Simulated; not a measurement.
# Run report: C$_{2}$H$_{8}$BCl$_{2}$N, molecular dynamics (part 1 of 3)

The run: molecular dynamics of C$_{2}$H$_{8}$BCl$_{2}$N. Method and program: RKS PBE-d3bj/6-31G*.

The geometry comes from this level: PBE0-D4/def2-TZVP. Figures and captions count atoms from 1; the log counts them from 0 in places.

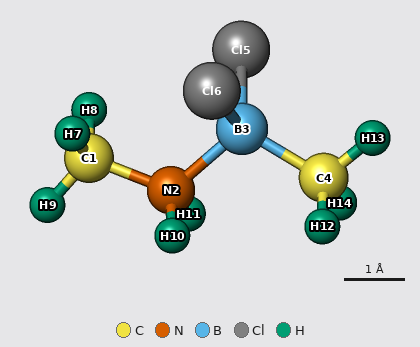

*The input geometry (ball-and-stick view, seen at a tilt; atoms are numbered from 1 in the order of the input).*

Bond lengths as drawn: B–C 1.59 Å, B–Cl 1.85 Å, B–N 1.63 Å, C–H 1.09 to 1.10 Å, C–N 1.48 Å and H–N 1.02 Å.

## Input
```yaml
crystal:
  periodic: [false, false, false]
  atoms:
    - {symbol: C, position_ang: [0.748932, 1.290382, -1.293223]}
    - {symbol: N, position_ang: [0.355453, 0.000732, -0.694425]}
    - {symbol: B, position_ang: [-0.383169, 0.031123, 0.753553]}
    - {symbol: C, position_ang: [-0.699585, -1.467973, 1.174910]}
    - {symbol: Cl, position_ang: [0.825643, 0.858529, 1.889067]}
    - {symbol: Cl, position_ang: [-1.913269, 1.042807, 0.487908]}
    - {symbol: H, position_ang: [-0.146053, 1.896620, -1.411702]}
    - {symbol: H, position_ang: [1.428551, 1.789930, -0.606836]}
    - {symbol: H, position_ang: [1.230950, 1.129737, -2.257520]}
    - {symbol: H, position_ang: [-0.277250, -0.491132, -1.322180]}
    - {symbol: H, position_ang: [1.176754, -0.589477, -0.578511]}
    - {symbol: H, position_ang: [-1.370928, -1.966655, 0.466793]}
    - {symbol: H, position_ang: [-1.197461, -1.481011, 2.146326]}
    - {symbol: H, position_ang: [0.208634, -2.072912, 1.274940]}
basis:
  gaussian: {orbitals: "6-31G*"}
hamiltonian: {xc: {name: PBE}, dispersion: d3bj}
md: {timestep: 0.5 fs, n_steps: 30, ensemble: nvt_nose_hoover, temperature: 1000, initial_velocities: maxwell_boltzmann, seed: 330}
```

Command:
```bash
dft run in.yaml --threads 4 --pin off --events-out ev --progress --plain --max-ram 11315MiB
```

## Output
```
Functional definition: PBE
  name "PBE"
  cite "Perdew, Burke & Ernzerhof, Phys. Rev. Lett. 77, 3865 (1996) doi:10.1103/PhysRevLett.77.3865"
  parent pbe
  parameter kappa = 0.804
  parameter beta = 0.06672455060314922
  exchange = pbe_x(kappa = kappa, mu = beta*pi^2/3)
  correlation = pbe_c(beta = beta)
1469 factors; their error is unknown
mean field evaluation 1: about -29392.3442 eV, gradient 6.5e1 eV
mean field evaluation 2: about -29381.8799 eV, gradient 9.0e1 eV
mean field evaluation 4: about -29402.0796 eV, gradient 4.5e0 eV
mean field evaluation 8: about -29402.1319 eV, gradient 5.2e-2 eV
mean field evaluation 16: about -29402.0494 eV, gradient 2.4e-4 eV
mean field -29402.04940486 eV, -1080.5053862035 hartree, gradient 2.7e-5 eV, S^2 0.000000; 0 other end points of the search recorded, 0 dependent functions left out
the calculation of the forces begins
reference -29402.04943223 eV, -1080.5053872094 hartree; 33, 33 occupied and 81, 81 virtual orbitals, 1469 factors
md step     0: t =     0.00 fs  T =  1000.0 K  F+E_penalty+E_count = -29402.44127844 eV  E_kin = 1.551120 eV  conserved = -29400.89015845 eV  (28 SCF iters)
these checks for a lower state are left out or cut short: starts, cluster_reference, orbital_swaps, neighbouring_geometries, increment
1469 factors; their error is unknown
mean field -29402.01016391 eV, -1080.5039441252 hartree, gradient 2.4e-5 eV, S^2 0.000000; 0 other end points of the search recorded, 0 dependent functions left out
the calculation of the forces begins
reference -29402.01019122 eV, -1080.5039451291 hartree; 33, 33 occupied and 81, 81 virtual orbitals, 1469 factors
md step     1: t =     0.50 fs  T =   975.3 K  F+E_penalty+E_count = -29402.40178513 eV  E_kin = 1.512800 eV  conserved = -29400.88898505 eV  (29 SCF iters, 3 dispersion substeps)
[... from here on the SCF iterations and repeated set-up lines of each step are left out, up to the last step ...]
md step     2: t =     1.00 fs  T =   899.3 K  F+E_penalty+E_count = -29402.28124230 eV  E_kin = 1.394938 eV  conserved = -29400.88630739 eV  (29 SCF iters, 3 dispersion substeps)
md step     3: t =     1.50 fs  T =   797.0 K  F+E_penalty+E_count = -29402.11954186 eV  E_kin = 1.236265 eV  conserved = -29400.88328847 eV  (29 SCF iters, 3 dispersion substeps)
md step     4: t =     2.00 fs  T =   697.1 K  F+E_penalty+E_count = -29401.96231767 eV  E_kin = 1.081214 eV  conserved = -29400.88113436 eV  (29 SCF iters, 3 dispersion substeps)
md step     5: t =     2.50 fs  T =   620.4 K  F+E_penalty+E_count = -29401.84268036 eV  E_kin = 0.962249 eV  conserved = -29400.88049542 eV  (30 SCF iters, 3 dispersion substeps)
md step     6: t =     3.00 fs  T =   573.9 K  F+E_penalty+E_count = -29401.77119188 eV  E_kin = 0.890143 eV  conserved = -29400.88115897 eV  (30 SCF iters, 3 dispersion substeps)
md step     7: t =     3.50 fs  T =   552.0 K  F+E_penalty+E_count = -29401.73843976 eV  E_kin = 0.856240 eV  conserved = -29400.88237303 eV  (30 SCF iters, 3 dispersion substeps)
md step     8: t =     4.00 fs  T =   543.2 K  F+E_penalty+E_count = -29401.72576462 eV  E_kin = 0.842545 eV  conserved = -29400.88347288 eV  (31 SCF iters, 3 dispersion substeps)
md step     9: t =     4.50 fs  T =   536.0 K  F+E_penalty+E_count = -29401.71531539 eV  E_kin = 0.831445 eV  conserved = -29400.88422152 eV  (30 SCF iters, 3 dispersion substeps)
md step    10: t =     5.00 fs  T =   522.2 K  F+E_penalty+E_count = -29401.69427072 eV  E_kin = 0.810027 eV  conserved = -29400.88471037 eV  (30 SCF iters, 3 dispersion substeps)
md step    11: t =     5.50 fs  T =   496.3 K  F+E_penalty+E_count = -29401.65430856 eV  E_kin = 0.769859 eV  conserved = -29400.88504610 eV  (29 SCF iters, 3 dispersion substeps)
md step    12: t =     6.00 fs  T =   455.4 K  F+E_penalty+E_count = -29401.59067463 eV  E_kin = 0.706319 eV  conserved = -29400.88509154 eV  (29 SCF iters, 3 dispersion substeps)
md step    13: t =     6.50 fs  T =   400.4 K  F+E_penalty+E_count = -29401.50456193 eV  E_kin = 0.621013 eV  conserved = -29400.88442937 eV  (29 SCF iters, 3 dispersion substeps)
md step    14: t =     7.00 fs  T =   340.0 K  F+E_penalty+E_count = -29401.40901346 eV  E_kin = 0.527325 eV  conserved = -29400.88271068 eV  (29 SCF iters, 3 dispersion substeps)
md step    15: t =     7.50 fs  T =   292.5 K  F+E_penalty+E_count = -29401.33291540 eV  E_kin = 0.453752 eV  conserved = -29400.88032211 eV  (29 SCF iters, 3 dispersion substeps)
md step    16: t =     8.00 fs  T =   281.4 K  F+E_penalty+E_count = -29401.31381189 eV  E_kin = 0.436470 eV  conserved = -29400.87864132 eV  (29 SCF iters, 3 dispersion substeps)
md step    17: t =     8.50 fs  T =   322.1 K  F+E_penalty+E_count = -29401.37713335 eV  E_kin = 0.499559 eV  conserved = -29400.87903788 eV  (29 SCF iters, 3 dispersion substeps)
md step    18: t =     9.00 fs  T =   410.5 K  F+E_penalty+E_count = -29401.51652691 eV  E_kin = 0.636731 eV  conserved = -29400.88147941 eV  (29 SCF iters, 3 dispersion substeps)
md step    19: t =     9.50 fs  T =   523.3 K  F+E_penalty+E_count = -29401.69432977 eV  E_kin = 0.811673 eV  conserved = -29400.88464124 eV  (29 SCF iters, 3 dispersion substeps)
md step    20: t =    10.00 fs  T =   629.3 K  F+E_penalty+E_count = -29401.86091691 eV  E_kin = 0.976092 eV  conserved = -29400.88720127 eV  (29 SCF iters, 3 dispersion substeps)
md step    21: t =    10.50 fs  T =   702.4 K  F+E_penalty+E_count = -29401.97517930 eV  E_kin = 1.089507 eV  conserved = -29400.88852214 eV  (29 SCF iters, 3 dispersion substeps)
md step    22: t =    11.00 fs  T =   728.8 K  F+E_penalty+E_count = -29402.01549120 eV  E_kin = 1.130418 eV  conserved = -29400.88844731 eV  (29 SCF iters, 3 dispersion substeps)
md step    23: t =    11.50 fs  T =   709.0 K  F+E_penalty+E_count = -29401.98280627 eV  E_kin = 1.099671 eV  conserved = -29400.88705328 eV  (31 SCF iters, 3 dispersion substeps)
md step    24: t =    12.00 fs  T =   656.9 K  F+E_penalty+E_count = -29401.89921503 eV  E_kin = 1.018954 eV  conserved = -29400.88471000 eV  (30 SCF iters, 3 dispersion substeps)
md step    25: t =    12.50 fs  T =   595.9 K  F+E_penalty+E_count = -29401.80153232 eV  E_kin = 0.924285 eV  conserved = -29400.88220093 eV  (31 SCF iters, 3 dispersion substeps)
md step    26: t =    13.00 fs  T =   550.4 K  F+E_penalty+E_count = -29401.72878971 eV  E_kin = 0.853691 eV  conserved = -29400.88053216 eV  (30 SCF iters, 3 dispersion substeps)
md step    27: t =    13.50 fs  T =   536.6 K  F+E_penalty+E_count = -29401.70686688 eV  E_kin = 0.832389 eV  conserved = -29400.88038563 eV  (31 SCF iters, 3 dispersion substeps)
md step    28: t =    14.00 fs  T =   556.3 K  F+E_penalty+E_count = -29401.73823470 eV  E_kin = 0.862964 eV  conserved = -29400.88167575 eV  (31 SCF iters, 3 dispersion substeps)
md step    29: t =    14.50 fs  T =   597.2 K  F+E_penalty+E_count = -29401.80306812 eV  E_kin = 0.926330 eV  conserved = -29400.88368755 eV  (30 SCF iters, 3 dispersion substeps)
these checks for a lower state are left out or cut short: starts, cluster_reference, orbital_swaps, neighbouring_geometries, increment
1469 factors; their error is unknown
mean field -29401.48427492 eV, -1080.4846180615 hartree, gradient 8.7e-6 eV, S^2 0.000000; 0 other end points of the search recorded, 0 dependent functions left out
the calculation of the forces begins
reference -29401.48430228 eV, -1080.4846190670 hartree; 33, 33 occupied and 81, 81 virtual orbitals, 1469 factors
1469 factors; their error is unknown
mean field evaluation 256: about -29401.5211 eV, gradient 4.7e0 eV
mean field -29401.48427492 eV, -1080.4846180615 hartree, gradient 3.0e-5 eV, S^2 0.000000; 1 other end points of the search recorded, 0 dependent functions left out
the calculation of the forces begins
reference -29401.48430228 eV, -1080.4846190670 hartree; 33, 33 occupied and 81, 81 virtual orbitals, 1469 factors
md step    30: t =    15.00 fs  T =   639.4 K  F+E_penalty+E_count = -29401.86982261 eV  E_kin = 0.991742 eV  conserved = -29400.88563390 eV  (30 SCF iters, 3 dispersion substeps)
```

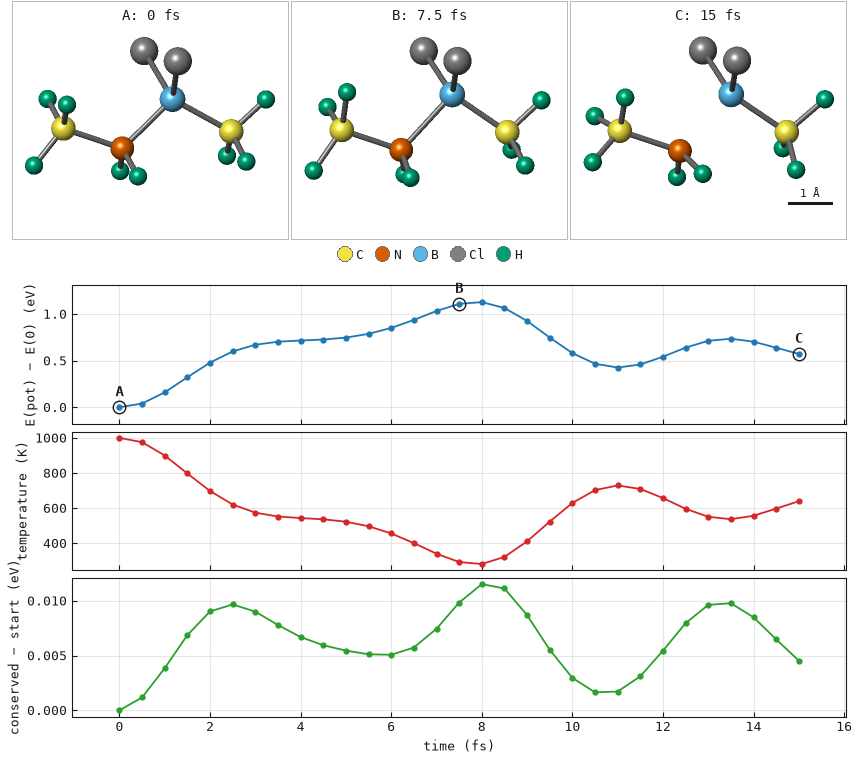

*Frames of the molecular dynamics (ball-and-stick, seen at a tilt) above the curves, on which the letters mark them.*

The trajectory kept here has 31 frames over 15 fs. The temperature starts at 1000 K, ranges from 281 to 1000 K and averages 546 K over the second half. The potential energy ends 0.571 eV above its first value. The conserved quantity stays within 0.012 eV. After an unweighted best fit of the last frame on the first, the root-mean-square displacement is 0.22 Å, and H8 has moved furthest (0.42 Å).

```
Total energy: -29401.86984997 eV, -1080.4987876831 hartree
Atom 0 at     0.803073     1.268167    -1.335412 Å, force    -0.697361     0.107224    -0.693650 eV/Å
Atom 1 at     0.357039    -0.029559    -0.751191 Å, force     0.904613    -0.589720     0.534292 eV/Å
Atom 2 at    -0.374205     0.085646     0.857558 Å, force    -0.222703    -0.584328    -1.804749 eV/Å
Atom 3 at    -0.639653    -1.450611     1.149435 Å, force    -3.039438     0.365629     0.189612 eV/Å
Atom 4 at     0.847506     0.845578     1.928945 Å, force     0.320974     0.575456     0.410317 eV/Å
Atom 5 at    -1.978017     1.049924     0.475428 Å, force     0.621951    -0.147686     0.205583 eV/Å
Atom 6 at    -0.027933     1.955941    -1.195173 Å, force    -0.075193     0.557821     0.686843 eV/Å
Atom 7 at     1.758487     1.625328    -0.922823 Å, force    -0.322391    -0.167526     0.426856 eV/Å
Atom 8 at     0.892311     1.288601    -2.421869 Å, force     0.322861    -0.727268    -0.537710 eV/Å
Atom 9 at    -0.439912    -0.526286    -1.249824 Å, force     1.249796     0.743603     0.126991 eV/Å
Atom 10 at     1.222786    -0.671128    -0.683171 Å, force    -1.697785     0.686389    -0.125908 eV/Å
Atom 11 at    -1.164278    -2.003888     0.285155 Å, force     0.617077     0.578188     0.944164 eV/Å
Atom 12 at    -1.432626    -1.412282     2.002086 Å, force     1.372161    -0.624561    -0.906936 eV/Å
Atom 13 at     0.275139    -1.941959     1.413104 Å, force     0.645438    -0.773221     0.544295 eV/Å
Dipole moment:     0.571078    -0.381783    -0.999293 e Å
```

## Trajectory as extended XYZ (Å, eV, eV/Å), 31 frames, from step=0 to step=30
```
14
Properties=species:S:1:pos:R:3:forces:R:3 step=0 time_fs=0.0 energy=-29402.44128 temperature=1000.0
C     0.7489    1.2904   -1.2932    0.0961   0.1181  -0.1723
N     0.3555    0.0007   -0.6944   -0.0891   0.1809   0.1981
B    -0.3832    0.0311    0.7536   -0.0969   0.0020   0.1899
C    -0.6996   -1.4680    1.1749    0.0525   0.0746  -0.0928
Cl    0.8256    0.8585    1.8891    0.2581   0.1346   0.2209
Cl   -1.9133    1.0428    0.4879   -0.3138   0.1732  -0.0717
H    -0.1461    1.8966   -1.4117   -0.3065   0.2009  -0.0253
H     1.4286    1.7899   -0.6068    0.2196   0.1652   0.2436
H     1.2309    1.1297   -2.2575    0.1674  -0.0398  -0.3327
H    -0.2772   -0.4911   -1.3222   -0.3279  -0.2826  -0.3382
H     1.1768   -0.5895   -0.5785    0.4331  -0.3341   0.0510
H    -1.3709   -1.9667    0.4668   -0.2175  -0.1830  -0.2182
H    -1.1975   -1.4810    2.1463   -0.1581   0.0065   0.3099
H     0.2086   -2.0729    1.2749    0.2828  -0.2166   0.0378
14
Properties=species:S:1:pos:R:3:forces:R:3 step=1 time_fs=0.5 energy=-29402.40178 temperature=975.3
C     0.7467    1.2908   -1.2986    0.6195  -0.3258   0.4765
N     0.3563    0.0008   -0.6953    0.4487  -0.5321   0.1504
B    -0.3803    0.0346    0.7636   -0.1863  -0.0508  -0.1483
C    -0.6950   -1.4647    1.1689   -0.9952   0.1483   0.3169
Cl    0.8257    0.8575    1.8897    0.3078   0.1771   0.2790
Cl   -1.9155    1.0430    0.4873   -0.2633   0.1661  -0.0445
H    -0.1272    1.9001   -1.3849   -0.8940   0.5393  -0.1790
H     1.4307    1.7718   -0.6066    0.3391   0.2533   0.2308
H     1.2223    1.1210   -2.2505    0.3129  -0.0103  -0.7406
H    -0.2707   -0.4828   -1.3436   -0.2679  -0.2407  -0.0830
H     1.1871   -0.6219   -0.5755   -0.3605   0.3945  -0.1059
H    -1.3697   -1.9832    0.4614   -0.0124   0.0441  -0.0095
H    -1.1981   -1.4797    2.1567   -0.0072   0.0410  -0.1842
H     0.1878   -2.0637    1.2943    0.9589  -0.6040   0.0413
14
Properties=species:S:1:pos:R:3:forces:R:3 step=2 time_fs=1.0 energy=-29402.28124 temperature=899.3
C     0.7446    1.2911   -1.3039    1.1191  -0.7165   1.0725
N     0.3571    0.0008   -0.6962    0.7841  -1.1520   0.0444
B    -0.3774    0.0381    0.7736   -0.2790  -0.1048  -0.4749
C    -0.6907   -1.4613    1.1629   -1.9524   0.2073   0.6457
Cl    0.8257    0.8566    1.8903    0.3609   0.2222   0.3400
Cl   -1.9178    1.0432    0.4867   -0.2127   0.1583  -0.0171
H    -0.1105    1.9049   -1.3586   -1.4120   0.8500  -0.2963
H     1.4337    1.7542   -0.6059    0.4316   0.3189   0.1883
H     1.2145    1.1122   -2.2452    0.4358   0.0216  -1.1074
H    -0.2649   -0.4750   -1.3651   -0.1827  -0.1874   0.1990
H     1.1967   -0.6534   -0.5728   -0.9717   1.0116  -0.2367
H    -1.3686   -1.9996    0.4560    0.1826   0.2673   0.1848
H    -1.1988   -1.4783    2.1666    0.1116   0.0753  -0.6143
H     0.1694   -2.0560    1.3138    1.5849  -0.9718   0.0720
```

Time and hardware: the run behind this (14 atoms in its input) took 46 s of wall time on 4 threads of Arm Neoverse V2. The host was shared with other jobs. The program was a development build.
